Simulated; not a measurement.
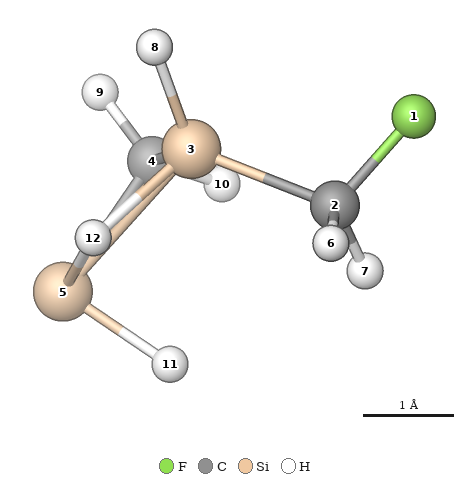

Figure 1. The structure (ball-and-stick view, seen at a tilt; atoms are numbered from 1 in the order of the input).

# C2H7FSi2: single-point calculation

- system: C2H7FSi2, multiplicity 9
- method: UKS BLYP/x2c-TZVPPall

Some settings of this run were made unusual or wrong on purpose. The geometry was changed on purpose from one at this level: PBE0-D4/def2-TZVP. Figures and captions count atoms from 1; the log counts them from 0 in places.

What the program printed
```
Functional definition: BLYP
  name "BLYP"
  cite "Becke, Phys. Rev. A 38, 3098 (1988) doi:10.1103/PhysRevA.38.3098"
  cite "Lee, Yang & Parr, Phys. Rev. B 37, 785 (1988) doi:10.1103/PhysRevB.37.785"
  parameter beta = 0.0042
  parameter a = 0.04918
  parameter b = 0.132
  parameter c = 0.2533
  parameter d = 0.349
  exchange = b88_x(beta = beta)
  correlation = lyp_c(a = a, b = b, c = c, d = d)
1533 factors; their error is unknown
mean field evaluation 1: about -20632.4939 eV, gradient 8.5e1 eV
mean field evaluation 2: about -20446.6654 eV, gradient 1.8e2 eV
mean field evaluation 4: about -20572.6297 eV, gradient 1.1e2 eV
mean field evaluation 8: about -20670.8825 eV, gradient 6.0e0 eV
mean field evaluation 16: about -20671.1103 eV, gradient 2.5e-1 eV
mean field evaluation 32: about -20671.1105 eV, gradient 3.0e-4 eV
mean field evaluation 64: about -20671.1066 eV, gradient 3.1e-1 eV
mean field evaluation 96: about -20669.9133 eV, gradient 2.9e0 eV
mean field evaluation 128: about -20647.3821 eV, gradient 6.0e1 eV
mean field evaluation 160: about -20661.9091 eV, gradient 1.5e1 eV
mean field evaluation 192: about -20512.1990 eV, gradient 1.7e2 eV
mean field evaluation 224: about -20508.5522 eV, gradient 1.7e2 eV
mean field evaluation 256: about -20528.9724 eV, gradient 1.6e2 eV
mean field evaluation 288: about -20671.1481 eV, gradient 1.4e-1 eV
mean field evaluation 320: about -20379.6225 eV, gradient 2.0e2 eV
mean field evaluation 352: about -20671.1105 eV, gradient 3.5e-4 eV
mean field evaluation 384: about -20645.4695 eV, gradient 2.9e1 eV
mean field -20671.11047412 eV, -759.6492985422 hartree, gradient 7.4e-6 eV, S^2 20.005670; 17 other end points of the search recorded, 0 dependent functions left out
the calculation of the forces begins
reference -20671.11085503 eV, -759.6493125401 hartree; 32, 24 occupied and 243, 251 virtual orbitals, 1533 factors
Total energy: -20671.11085503 eV, -759.6493125401 hartree
Relativity: scalar
Atom 0 at    -2.293587    -0.123887     1.141111 Å, force    -3.678952    -2.096249     1.938799 eV/Å
Atom 1 at    -1.371873     0.632015     0.538606 Å, force    -0.961518     2.714571    -0.176080 eV/Å
Atom 2 at     0.242800    -0.184301     0.641437 Å, force    -0.298652    -0.472655     0.582787 eV/Å
Atom 3 at     0.777956    -1.159765    -0.709722 Å, force    -0.083281    -1.408537     0.169269 eV/Å
Atom 4 at     1.797357     0.371696    -1.106736 Å, force     6.499060     0.720566    -2.348528 eV/Å
Atom 5 at    -1.362508     1.573451     1.004419 Å, force     0.620955     1.644284     1.364418 eV/Å
Atom 6 at    -1.647155     0.765378    -0.466161 Å, force    -0.162878    -0.766095    -2.480198 eV/Å
Atom 7 at     0.573648    -0.585751     1.965042 Å, force     0.657062    -0.923091     3.284210 eV/Å
Atom 8 at     1.352448    -2.000130    -0.478926 Å, force     1.709739    -1.977004    -0.143149 eV/Å
Atom 9 at     0.037919    -1.377585    -1.413674 Å, force    -2.227567    -0.535595    -1.988382 eV/Å
Atom 10 at     0.614911     1.135541    -1.532004 Å, force    -2.581389     1.491822    -1.423466 eV/Å
Atom 11 at     1.351908     0.900537     0.449249 Å, force     0.507420     1.607982     1.220320 eV/Å
Dipole moment:    -0.558684     0.180093     0.172832 e Å
```

This output came from the following input.

The input
```yaml
crystal:
  periodic: [false, false, false]
  atoms:
    - {symbol: F, position_ang: [-2.293587, -0.123887, 1.141111]}
    - {symbol: C, position_ang: [-1.371873, 0.632015, 0.538606]}
    - {symbol: Si, position_ang: [0.242800, -0.184301, 0.641437]}
    - {symbol: C, position_ang: [0.777956, -1.159765, -0.709722]}
    - {symbol: Si, position_ang: [1.797357, 0.371696, -1.106736]}
    - {symbol: H, position_ang: [-1.362508, 1.573451, 1.004419]}
    - {symbol: H, position_ang: [-1.647155, 0.765378, -0.466161]}
    - {symbol: H, position_ang: [0.573648, -0.585751, 1.965042]}
    - {symbol: H, position_ang: [1.352448, -2.000130, -0.478926]}
    - {symbol: H, position_ang: [0.037919, -1.377585, -1.413674]}
    - {symbol: H, position_ang: [0.614911, 1.135541, -1.532004]}
    - {symbol: H, position_ang: [1.351908, 0.900537, 0.449249]}
basis:
  gaussian: {orbitals: x2c-TZVPPall}
magnetization: {spin_polarized: true, initial_magnetization: 8}
hamiltonian: {xc: {name: BLYP}}
scf: {lower_state_search: full}
output: {forces: true}
```

Launch command:
```bash
dft run in.yaml --threads 4 --pin off --events-out ev --progress --plain --max-ram 10444MiB
```

Outcome

| quantity | value |
| --- | --- |
| outcome | converged |
| total energy | −20671.1109 eV |
| ⟨S²⟩ | 20.006 |
| SCF solution under orbital rotations | stable |
| largest force (length of the vector) | 6.948 eV/Å |
| dipole moment | 2.94 D |
| hardware | 4 threads of Arm Neoverse V2, 23 GiB of memory available, shared host |
| wall time | 61 s (CPU time 3.7 min) |
| peak memory | 1.1 GiB |

Diagnosis

The input was spoiled on purpose: spin. The run converged all the same; its numbers are those of the faulty input and shouldn't be used.
